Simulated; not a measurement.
# The vacancy V_F in KPF6 (R-3) at charge −1

Aim: the structure, spin and electronic states of V_F in KPF6 (R-3) with charge −1. The model is a cell of 64 host atoms with 1 F taken out.

Program: an electronic-structure code. Level of theory: plane-wave PAW DFT, PBEsol; relaxation and single points of a defect supercell at fixed charge in a uniform background. Results are calculated unless marked as measured.

## Step 1: Set-up

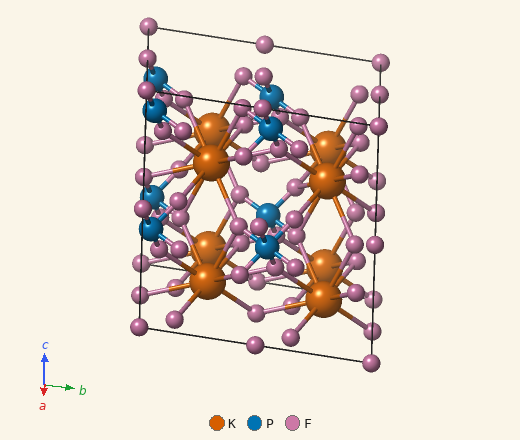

Start, viewed slightly off an axis; potassium orange, phosphorus blue, fluorine pink. Bonds to atoms that aren't drawn are left out. Some periodic images of atoms are drawn too.

The cell holds 63 atoms: 8 K, 8 P and 47 F. Its edges and angles: a = 9.665 Å, b = 9.665 Å, c = 9.665 Å, α = 98.2°, β = 98.2°, γ = 98.2°. It derives from KPF6 (space group R-3). Nearest the centre at fractional (0.624, 0.463, 0.613): P57 at 1.63 Å, F32 at 2.29 Å, F51 at 2.29 Å, F14 at 2.31 Å, F37 at 2.31 Å, K41 at 2.91 Å, K56 at 2.91 Å, F44 at 2.94 Å. The cell carries charge −1.

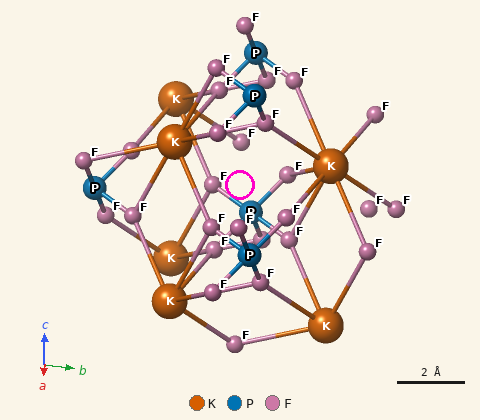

The atoms within 5 Å of the centre. A ring marks the centre wherever it is empty. Bonds to atoms that aren't drawn are left out.

Known beforehand: the electronic dielectric constant, (1.88, 1.88, 1.92), and the static one, (7.64, 7.64, 5.17), from a response run on this crystal (DFPT, PBEsol) at that run's own cell.

The cell's shortest repeat is 9.7 Å.

## Step 2: Relaxation, PBEsol

Each atom starts 0.05 Å or so off its site in a random direction. Forces are taken at one point at (¼, ¼, ¼). The cell holds 1 electron more than the neutral one, with a uniform background that keeps it neutral on the whole.

Input file qm1.relax/input.yaml:

```yaml
crystal:
  lattice:
    - [7.30588561, 4.21805502, 4.71739138]
    - [-7.30588561, 4.21805502, 4.71739138]
    - [0.0, -8.43611004, 4.71739138]
  atoms:
    - { symbol: K, position: [0.25, 0.25, 0.25] }
    - { symbol: P, position: [0.0, 0.0, 0.0] }
    - { symbol: F, position: [0.12449753, 0.46251539, 0.1134199] }
    - { symbol: F, position: [0.1134199, 0.12449753, 0.46251539] }
    - { symbol: F, position: [0.03748461, 0.3865801, 0.37550247] }
    - { symbol: F, position: [0.3865801, 0.37550247, 0.03748461] }
    - { symbol: F, position: [0.37550247, 0.03748461, 0.3865801] }
    - { symbol: F, position: [0.46251539, 0.1134199, 0.12449753] }
    - { symbol: K, position: [0.25, 0.25, 0.75] }
    - { symbol: P, position: [0.0, 0.0, 0.5] }
    - { symbol: F, position: [0.12449753, 0.46251539, 0.6134199] }
    - { symbol: F, position: [0.1134199, 0.12449753, 0.96251539] }
    - { symbol: F, position: [0.03748461, 0.3865801, 0.87550247] }
    - { symbol: F, position: [0.3865801, 0.37550247, 0.53748461] }
    - { symbol: F, position: [0.37550247, 0.03748461, 0.8865801] }
    - { symbol: F, position: [0.46251539, 0.1134199, 0.62449753] }
    - { symbol: K, position: [0.25, 0.75, 0.25] }
    - { symbol: P, position: [0.0, 0.5, 0.0] }
    - { symbol: F, position: [0.12449753, 0.96251539, 0.1134199] }
    - { symbol: F, position: [0.1134199, 0.62449753, 0.46251539] }
    - { symbol: F, position: [0.03748461, 0.8865801, 0.37550247] }
    - { symbol: F, position: [0.3865801, 0.87550247, 0.03748461] }
    - { symbol: F, position: [0.37550247, 0.53748461, 0.3865801] }
    - { symbol: F, position: [0.46251539, 0.6134199, 0.12449753] }
    - { symbol: K, position: [0.25, 0.75, 0.75] }
    - { symbol: P, position: [0.0, 0.5, 0.5] }
    - { symbol: F, position: [0.12449753, 0.96251539, 0.6134199] }
    - { symbol: F, position: [0.1134199, 0.62449753, 0.96251539] }
    - { symbol: F, position: [0.03748461, 0.8865801, 0.87550247] }
    - { symbol: F, position: [0.3865801, 0.87550247, 0.53748461] }
    - { symbol: F, position: [0.37550247, 0.53748461, 0.8865801] }
    - { symbol: F, position: [0.46251539, 0.6134199, 0.62449753] }
    - { symbol: K, position: [0.75, 0.25, 0.25] }
    - { symbol: P, position: [0.5, 0.0, 0.0] }
    - { symbol: F, position: [0.62449753, 0.46251539, 0.1134199] }
    - { symbol: F, position: [0.6134199, 0.12449753, 0.46251539] }
    - { symbol: F, position: [0.53748461, 0.3865801, 0.37550247] }
    - { symbol: F, position: [0.8865801, 0.37550247, 0.03748461] }
    - { symbol: F, position: [0.87550247, 0.03748461, 0.3865801] }
    - { symbol: F, position: [0.96251539, 0.1134199, 0.12449753] }
    - { symbol: K, position: [0.75, 0.25, 0.75] }
    - { symbol: P, position: [0.5, 0.0, 0.5] }
    - { symbol: F, position: [0.6134199, 0.12449753, 0.96251539] }
    - { symbol: F, position: [0.53748461, 0.3865801, 0.87550247] }
    - { symbol: F, position: [0.8865801, 0.37550247, 0.53748461] }
    - { symbol: F, position: [0.87550247, 0.03748461, 0.8865801] }
    - { symbol: F, position: [0.96251539, 0.1134199, 0.62449753] }
    - { symbol: K, position: [0.75, 0.75, 0.25] }
    - { symbol: P, position: [0.5, 0.5, 0.0] }
    - { symbol: F, position: [0.62449753, 0.96251539, 0.1134199] }
    - { symbol: F, position: [0.6134199, 0.62449753, 0.46251539] }
    - { symbol: F, position: [0.53748461, 0.8865801, 0.37550247] }
    - { symbol: F, position: [0.8865801, 0.87550247, 0.03748461] }
    - { symbol: F, position: [0.87550247, 0.53748461, 0.3865801] }
    - { symbol: F, position: [0.96251539, 0.6134199, 0.12449753] }
    - { symbol: K, position: [0.75, 0.75, 0.75] }
    - { symbol: P, position: [0.5, 0.5, 0.5] }
    - { symbol: F, position: [0.62449753, 0.96251539, 0.6134199] }
    - { symbol: F, position: [0.6134199, 0.62449753, 0.96251539] }
    - { symbol: F, position: [0.53748461, 0.8865801, 0.87550247] }
    - { symbol: F, position: [0.8865801, 0.87550247, 0.53748461] }
    - { symbol: F, position: [0.87550247, 0.53748461, 0.8865801] }
    - { symbol: F, position: [0.96251539, 0.6134199, 0.62449753] }
  host:
    repeats: [2, 2, 2]
    atoms:
      - { symbol: K, position: [0.5, 0.5, 0.5] }
      - { symbol: P, position: [0.0, 0.0, 0.0] }
      # ... 6 more atoms of the perfect host
total_charge: -1
basis:
  ecutwfc: 420
  xc_grid: 2
hamiltonian:
  xc: pbesol
kpoints:
  mp_grid: { grid: [1, 1, 1], shift: [0.25, 0.25, 0.25] }
scf:
  occupations: { method: fixed }
  max_iter: 60
output:
  forces: true
  charged_corrections:
    epsilon: [1.88, 1.88, 1.92]
    static_epsilon: [7.64, 7.64, 5.17]
    defect_position: [0.624498, 0.462515, 0.61342]
relax:
  f_tol: 0.02
  max_steps: 80
  random_displacement: { amplitude: 0.05, seed: 1708 }
checkpoint:
  write: "../qm1.relax.run"
  compress: false
  write_wavefunctions: true
  write_every: 100000
```

Command:

```console
dft run input.yaml --threads 4 --pin off --max-ram 7536MiB --backend cpu --events-out ev --progress --plain --runs-dir out
```

Numbers of over 12 decimals in the logs are rounded to 6 here.

The log of the run:

```text
[... repeated set-up lines and file paths are left out, and long positions are rounded to six places ...]
Engine: dft, aarch64-unknown-linux-gnu
Pseudopotentials: kind: paw
Pseudopotential: K, paw, valence charge 9, recommended cutoff 420 eV (normal), K.paw
Pseudopotential: P, paw, valence charge 5, recommended cutoff 420 eV (normal), P.paw
Pseudopotential: F, paw, valence charge 7, recommended cutoff 420 eV (normal), F.paw
Functional definition: PBEsol
  exchange = pbesol_x
  correlation = pbesol_c
Crystal: 63 atoms, lattice volume = 872.245 Å³
Basis set: ecut = 420 eV, 17013 PW (Γ), exchange–correlation on 144×144×144 points (8 copies of the dense FFT grid, shifted against one another)
Bands: 284, of which v1, the nominal top of the filled ones, is band 221 counted from 1 (220 counted from 0)
Symmetry: 1 space group operations
k-points: 1
Non-local potential: K, projectors of the file, l = 0: 3, l = 1: 2, l = 2: 2
Non-local potential: P, projectors of the file, l = 0: 2, l = 1: 2, l = 2: 2
Non-local potential: F, projectors of the file, l = 0: 2, l = 1: 2, l = 2: 1
PAW form: soft (Blöchl's): semilocal exchange-correlation on the pseudo side does not see the compensation charge
PAW frozen core: K, regenerated for the run's functional, and the local potential with it (the file was generated under x = pbe(κ = 0.804, μ = 0.219515), c = pbe(β = 0.066725))
PAW frozen core: P, regenerated for the run's functional, and the local potential with it (the file was generated under x = pbe(κ = 0.804, μ = 0.219515), c = pbe(β = 0.066725))
PAW frozen core: F, regenerated for the run's functional, and the local potential with it (the file was generated under x = pbe(κ = 0.804, μ = 0.219515), c = pbe(β = 0.066725))
PAW one-centre angular grid: K, 110 points (default); XC on 64 Gauss nodes
PAW one-centre angular grid: P, 110 points (default); XC on 64 Gauss nodes
PAW one-centre angular grid: F, 110 points (default); XC on 64 Gauss nodes
Initial density: superposition of atomic densities (neutral atoms scaled as one to the charged cell's electrons: chi_scale 0, normalization atom), corrected by the library's trained network
Initial wavefunctions: pseudopotential atomic-orbital guess
Functional: x = pbesol(κ = 0.804, μ = 0.123457), c = pbesol(β = 0.046)
SCF iter   1: F=—  HF=-55709.846732 eV  |F-HF|=—  |Δ(HF+E_count)|=         —  Δρ=2.55e-2  dr2=8.30e0  ethr=1.77e-3  ⟨swp⟩=6.0  Hψ=1050  notcnv=0  defer=61
preconditioner: auto → Resta (q_TF=auto, 2.436 Å⁻¹)  ε∞=2.8  [insulator: Δε(μ)=4.413 eV  Ē_g=19.838 eV  n_scr=212 (ndim 8)  ℏωp=26.4 eV  f_vac=0.190  ε∞_Penn≈2.8]
SCF iter   2: F=—  HF=-55707.181910 eV  |F-HF|=—  |Δ(HF+E_count)|=    2.66e0  Δρ=7.94e-3  dr2=1.62e0  ethr=1.77e-3  ⟨swp⟩=3.0  Hψ=439  notcnv=0  defer=60
SCF iter   3: F=—  HF=-55706.647718 eV  |F-HF|=—  |Δ(HF+E_count)|=   5.34e-1  Δρ=4.14e-3  dr2=2.44e-1  ethr=3.67e-4  ⟨swp⟩=3.0  Hψ=440  notcnv=0  defer=61
SCF iter   4: F=—  HF=-55706.597044 eV  |F-HF|=—  |Δ(HF+E_count)|=   5.07e-2  Δρ=1.84e-3  dr2=5.55e-2  ethr=5.51e-5  ⟨swp⟩=3.0  Hψ=435  notcnv=0  defer=61
SCF iter   5: F=—  HF=-55706.591732 eV  |F-HF|=—  |Δ(HF+E_count)|=   5.31e-3  Δρ=7.61e-4  dr2=5.22e-3  ethr=1.26e-5  ⟨swp⟩=3.0  Hψ=423  notcnv=0  defer=61
SCF iter   6: F=—  HF=-55706.593525 eV  |F-HF|=—  |Δ(HF+E_count)|=   1.79e-3  Δρ=4.57e-4  dr2=1.23e-3  ethr=1.18e-6  ⟨swp⟩=3.0  Hψ=495  notcnv=0  defer=61
SCF iter   7: F=—  HF=-55706.593477 eV  |F-HF|=—  |Δ(HF+E_count)|=   4.78e-5  Δρ=9.15e-5  dr2=1.34e-4  ethr=2.78e-7  ⟨swp⟩=3.0  Hψ=464  notcnv=0  defer=61
SCF iter   8: F=—  HF=-55706.593526 eV  |F-HF|=—  |Δ(HF+E_count)|=   4.92e-5  Δρ=6.30e-5  dr2=4.26e-5  ethr=3.02e-8  ⟨swp⟩=3.0  Hψ=419  notcnv=0  defer=61
SCF iter   9: F=-55706.593521 eV  HF=-55706.593521 eV  |F-HF|=5.36e-7  |Δ(HF+E_count)|=   4.85e-6  Δρ=1.62e-5  dr2=2.34e-6  ethr=2.26e-9  ⟨swp⟩=4.0  Hψ=998  notcnv=0
SCF 1 converged in 9 iterations: F = -55706.593521 eV  dr2 = 2.34e-6
  greatest PAW one-centre occupation: 0.986 electrons in one spin orbital (limit 2), on the K atom at site 55 (counted from 0), in its partial waves of l = 0
relax step   1: F+E_penalty+E_count = -55706.59352069 eV  Δ(F+E_penalty+E_count) = +0.000e0 eV  max|allowed force component| = 4.649e0 eV/Å  Δτ_max = 0.0000 Å  (9 SCF iters, dr2 threshold 1.00e-5 eV, accepted)
[... the SCF cycles and remarks between the steps are left out from here to the last step ...]
relax step   2: F+E_penalty+E_count = -55708.22199094 eV  Δ(F+E_penalty+E_count) = -1.628e0 eV  max|allowed force component| = 3.693e0 eV/Å  Δτ_max = 0.1993 Å  (7 SCF iters, dr2 threshold 1.00e-4 eV, accepted)
relax step   3: F+E_penalty+E_count = -55709.53852428 eV  Δ(F+E_penalty+E_count) = -1.317e0 eV  max|allowed force component| = 1.698e0 eV/Å  Δτ_max = 0.1907 Å  (7 SCF iters, dr2 threshold 1.00e-4 eV, accepted)
relax step   4: F+E_penalty+E_count = -55709.71808703 eV  Δ(F+E_penalty+E_count) = -1.796e-1 eV  max|allowed force component| = 4.717e-1 eV/Å  Δτ_max = 0.1930 Å  (6 SCF iters, dr2 threshold 1.00e-4 eV, accepted)
relax step   5: F+E_penalty+E_count = -55709.75287873 eV  Δ(F+E_penalty+E_count) = -3.479e-2 eV  max|allowed force component| = 3.096e-1 eV/Å  Δτ_max = 0.0353 Å  (5 SCF iters, dr2 threshold 1.72e-5 eV, accepted)
relax step   6: F+E_penalty+E_count = -55709.77415711 eV  Δ(F+E_penalty+E_count) = -2.128e-2 eV  max|allowed force component| = 9.073e-2 eV/Å  Δτ_max = 0.0622 Å  (7 SCF iters, dr2 threshold 7.39e-6 eV, accepted)
relax step   7: F+E_penalty+E_count = -55709.77867139 eV  Δ(F+E_penalty+E_count) = -4.514e-3 eV  max|allowed force component| = 6.753e-2 eV/Å  Δτ_max = 0.0469 Å  (7 SCF iters, dr2 threshold 7.07e-7 eV, accepted)
relax step   8: F+E_penalty+E_count = -55709.78263076 eV  Δ(F+E_penalty+E_count) = -3.959e-3 eV  max|allowed force component| = 5.317e-2 eV/Å  Δτ_max = 0.0360 Å  (8 SCF iters, accepted)
relax step   9: F+E_penalty+E_count = -55709.78379999 eV  Δ(F+E_penalty+E_count) = -1.169e-3 eV  max|allowed force component| = 3.666e-2 eV/Å  Δτ_max = 0.0281 Å  (7 SCF iters, dr2 threshold 1.57e-6 eV, accepted)
relax step  10: F+E_penalty+E_count = -55709.78447981 eV  Δ(F+E_penalty+E_count) = -6.798e-4 eV  max|allowed force component| = 2.462e-2 eV/Å  Δτ_max = 0.0226 Å  (7 SCF iters, dr2 threshold 6.39e-7 eV, accepted)
relax step  11: F+E_penalty+E_count = -55709.78475358 eV  Δ(F+E_penalty+E_count) = -2.738e-4 eV  max|allowed force component| = 2.258e-2 eV/Å  Δτ_max = 0.0169 Å  (7 SCF iters, accepted)
relax step  12: F+E_penalty+E_count = -55709.78498643 eV  Δ(F+E_penalty+E_count) = -2.329e-4 eV  max|allowed force component| = 2.785e-2 eV/Å  Δτ_max = 0.0115 Å  (7 SCF iters, accepted)
relax step  13: F+E_penalty+E_count = -55709.78511562 eV  Δ(F+E_penalty+E_count) = -1.292e-4 eV  max|allowed force component| = 1.523e-2 eV/Å  Δτ_max = 0.0053 Å  (5 SCF iters, dr2 threshold 6.53e-7 eV, accepted)
iter 1 solved again at ethr=4.12e-11 eV; its pass at ethr=3.10e-3 eV (dr2=1.82e-7 eV) is discarded
SCF iter   1: F=—  HF=-55709.785071 eV  |F-HF|=—  |Δ(HF+E_count)|=         —  Δρ=6.02e-6  dr2=1.82e-7  ethr=4.12e-11  ⟨swp⟩=1.0  Hψ=657  notcnv=0  defer=61
SCF iter   2: F=-55709.785116 eV  HF=-55709.785116 eV  |F-HF|=4.85e-8  |Δ(HF+E_count)|=   4.48e-5  Δρ=3.22e-6  dr2=7.17e-8  ethr=2.26e-11  ⟨swp⟩=3.0  Hψ=976  notcnv=0
SCF 14 converged in 2 iterations: F = -55709.785116 eV  dr2 = 7.17e-8
relax step  14: F+E_penalty+E_count = -55709.78511565 eV  Δ(F+E_penalty+E_count) = -2.767e-8 eV  max|allowed force component| = 1.521e-2 eV/Å  Δτ_max = 0.0000 Å  (2 SCF iters, accepted)
NSCF: frozen V_eff on 1 k-points
the band table was solved once a step of the walk had ended and its energy, with any forces and stress, was formed, with the checks that follow a solve (1311 applications of the Hamiltonian). They found nothing against the state; [...]
SCF converged after 2 iterations
Free energy (F): -55709.785116 eV
Harris-Foulkes:  -55709.785116 eV  (|F-HF|=4.85e-8)
Internal energy: -55709.785116 eV  (E = F + TS)
E sigma→0 (E₀):  -55709.785116 eV
Fermi energy:    4.285946 eV
--- Per-component energies (eV) ---
  E_band       = -3431.646587
  E_kinetic    = 12407.258596
  E_local      = -37641.876229  (includes V_loc(G=0)·N_el)
  E_nonlocal   = 3803.300607
  E_hartree    = 13995.125802
  E_xc         = -5276.509660
  E_vxc        = -6594.458329  (∫ρ·V_xc dr)
  E_paw        = -19632.569835  (= ΣΔE_a)
  E_vpaw       = -3396.219360  (= ΣTr[D̂ρ^β])
  E_aug_tail   = 0.097150  (compensation charges beyond the density's cutoff)
  E_ewald      = -23367.838200
  E_core_change = 3.226654  (= ΣΔE_core)
  E_smearing   = -0.000000  (= −TS)
  E_closure    = -0.000000  (closes the sum)
  E_deformation_potential = -10.754479  (in the stress; not in F)
  Σ components = -55709.785116   (vs F -55709.785116, Δ=0.00e0)
--- Forces (eV/Å), atoms counted from 1 ---
  atom   1  K     -0.00006098    -0.00076795     0.00129860
  atom   2  P     -0.00952469     0.00495674     0.00341591
  [... 11 atoms left out ...]
  atom  14  F     -0.00014088     0.00246341     0.00263414
  [... 17 atoms left out ...]
  atom  32  F      0.00036849     0.00071229    -0.00097324
  [... 4 atoms left out ...]
  atom  37  F     -0.00020112    -0.00109388     0.00079606
  [... 3 atoms left out ...]
  atom  41  K     -0.00030458     0.00024916    -0.00168556
  [... 2 atoms left out ...]
  atom  44  F     -0.00000269     0.00203809    -0.00134272
  atom  45  F     -0.00090779    -0.00240636    -0.00323437
  [... 5 atoms left out ...]
  atom  51  F      0.00131666     0.00079871     0.00025505
  [... 4 atoms left out ...]
  atom  56  K     -0.00035530     0.00120086     0.00209351
  atom  57  P      0.00387713    -0.00557898    -0.00172612
  [... 4 atoms left out ...]
  atom  62  F      0.00096969     0.00089178    -0.00169419
  [... 1 atom left out ...]
  max |Σ_I F_I| component: 6.95e-5 eV/Å
--- Charged-cell corrections in eV (Makov–Payne, q = -1.000 e, ε = [7.640, 7.640, 5.170]) ---
  F (periodic)     = -55709.785116  (uncorrected; the corrections below are reported, never added to it)
  E_corr1          = +0.318792  (monopole, q²α_M/2ε̄L, of the cell on which ε is isotropic)
  F Makov-Payne    = -55709.466324  (F + E_corr1; no measured alignment; for a localised charge, not one spread in a band: unchecked)
  no potential alignment in this run, which stands beside a crystal: run the host's input off dft write-host-input, and read the two finished runs by dft place-levels (neither reads a slab, a wire or a sheet, whose cell leaves a vacuum)
--- Band table (eV) ---
  k-point 0: bands = ["-25.4881", "-25.4080", "-25.1026", "-25.0999", [... 276 left out ...] "13.3683", "13.4289", "13.4386", "13.4695"]
--- Relaxed structure (14 steps of the walk, 14 accepted, 0 SCFs on fresh bases) ---
  F+E_penalty+E_count = -55709.78511565 eV   max|allowed force component| = 1.521e-2 eV/Å
  atoms:
    - { symbol: K, position: [0.261543, 0.261711, 0.260365] }
    - { symbol: P, position: [0.000117, -0.004640, 1.425118761622492e-5] }
    [... 11 atoms left out ...]
    - { symbol: F, position: [0.357687, 0.366072, 0.528648] }
    [... 17 atoms left out ...]
    - { symbol: F, position: [0.462185, 0.629550, 0.640521] }
    [... 4 atoms left out ...]
    - { symbol: F, position: [0.529033, 0.375158, 0.348935] }
    [... 3 atoms left out ...]
    - { symbol: K, position: [0.754036, 0.246017, 0.754446] }
    [... 2 atoms left out ...]
    - { symbol: F, position: [0.544443, 0.395385, 0.862035] }
    - { symbol: F, position: [0.868890, 0.386049, 0.542063] }
    [... 5 atoms left out ...]
    - { symbol: F, position: [0.632334, 0.639064, 0.461974] }
    [... 4 atoms left out ...]
    - { symbol: K, position: [0.732830, 0.744739, 0.733771] }
    - { symbol: P, position: [0.509592, 0.495109, 0.508227] }
    [... 4 atoms left out ...]
    - { symbol: F, position: [0.878670, 0.530881, 0.886791] }
    [... 1 atom left out ...]
```

The job ended after 2.5 min (4 threads of Arm Neoverse V1, shared host; peak memory 1.6 GiB; 9.5 min of CPU time).

Step by step:

| step | energy less that of the first step (eV) | largest force component (eV/Å) |
| --- | --- | --- |
| 1 | 0.0000 | 4.6491 |
| 2 | -1.6285 | 3.6926 |
| 3 | -2.9450 | 1.6983 |
| 4 | -3.1246 | 0.4717 |
| 5 | -3.1594 | 0.3096 |
| 6 | -3.1806 | 0.0907 |
| 7 | -3.1851 | 0.0675 |
| 8 | -3.1891 | 0.0532 |
| 9 | -3.1903 | 0.0367 |
| 10 | -3.1910 | 0.0246 |
| 11 | -3.1912 | 0.0226 |
| 12 | -3.1915 | 0.0279 |
| 13 | -3.1916 | 0.0152 |
| 14 | -3.1916 | 0.0152 |

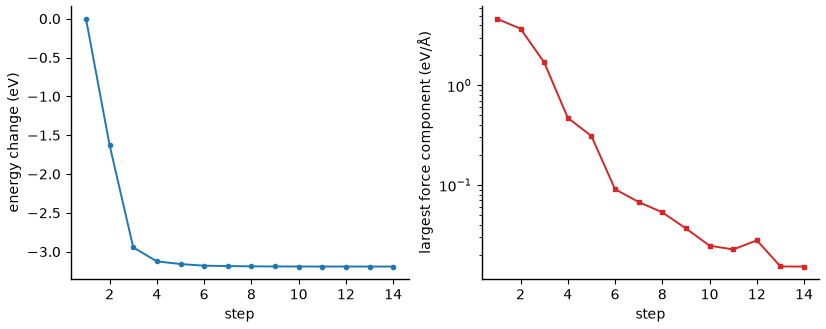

Energy and largest force along the relaxation.

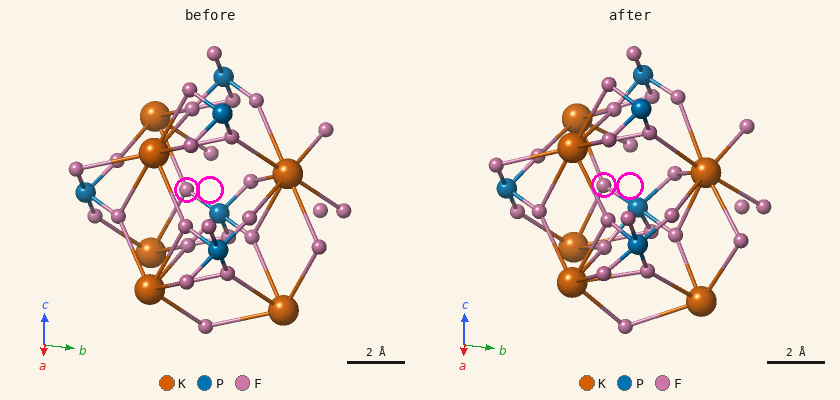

Before and after: the atoms that start within 5 Å of the centre. F14, which moves most, is ringed if it is among them. A ring with no atom in it marks the empty centre. Bonds to atoms that aren't drawn are left out.

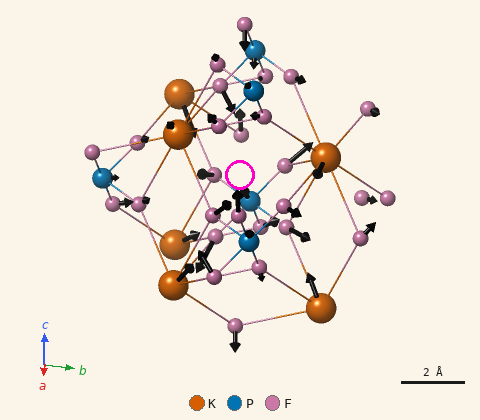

Displacements in the relaxation from the typed sites near the centre, exaggerated, the mean shift taken out; the longest in the cell stands for 0.28 Å. A ring marks the centre wherever it is empty. Bonds to atoms that aren't drawn are left out.

The atoms that moved most (Å, from the sites as typed, ahead of the random displacement, the mean shift of all atoms taken out):

| atom | dx | dy | dz | length |
| --- | --- | --- | --- | --- |
| F14 | -0.144 | -0.089 | -0.220 | 0.277 |
| F37 | 0.020 | 0.139 | -0.216 | 0.258 |
| K33 | -0.220 | -0.102 | -0.012 | 0.243 |
| K9 | -0.006 | 0.240 | -0.010 | 0.240 |
| F45 | -0.208 | -0.070 | -0.009 | 0.220 |
| F51 | 0.030 | 0.144 | 0.158 | 0.216 |
| F32 | -0.122 | -0.070 | 0.153 | 0.208 |
| F11 | -0.112 | -0.168 | -0.035 | 0.205 |

The largest force component ends at 0.0152 eV/Å, within the tolerance of 0.02 eV/Å. The energy fell by 3.19 eV, counted from the randomly displaced start.

Neighbours of the ideal centre at the end:

| atom | distance (Å) |
| --- | --- |
| P57 | 1.495 |
| F51 | 2.402 |
| F32 | 2.420 |
| F37 | 2.567 |
| F14 | 2.585 |
| F45 | 2.724 |
| F44 | 2.762 |
| K56 | 2.797 |

(Continued in part 2 of 2.)

[Logs are printed without paths, hosts, clocks, repeated set-up lines and the standing remarks that a program may print on its own settings, such as how far it seeks lower states.]

[Hosts, paths, dates, database ids (printed as entryN), source tags and the programs' standing remarks are cut or masked in the printed files.]

[A defect's name tells the site on which it was built; relaxed atoms can leave that site.]

[For some hosts the program warned that the k-mesh of the response run may be too coarse for force constants and the static dielectric constant; such warnings are not shown here.]
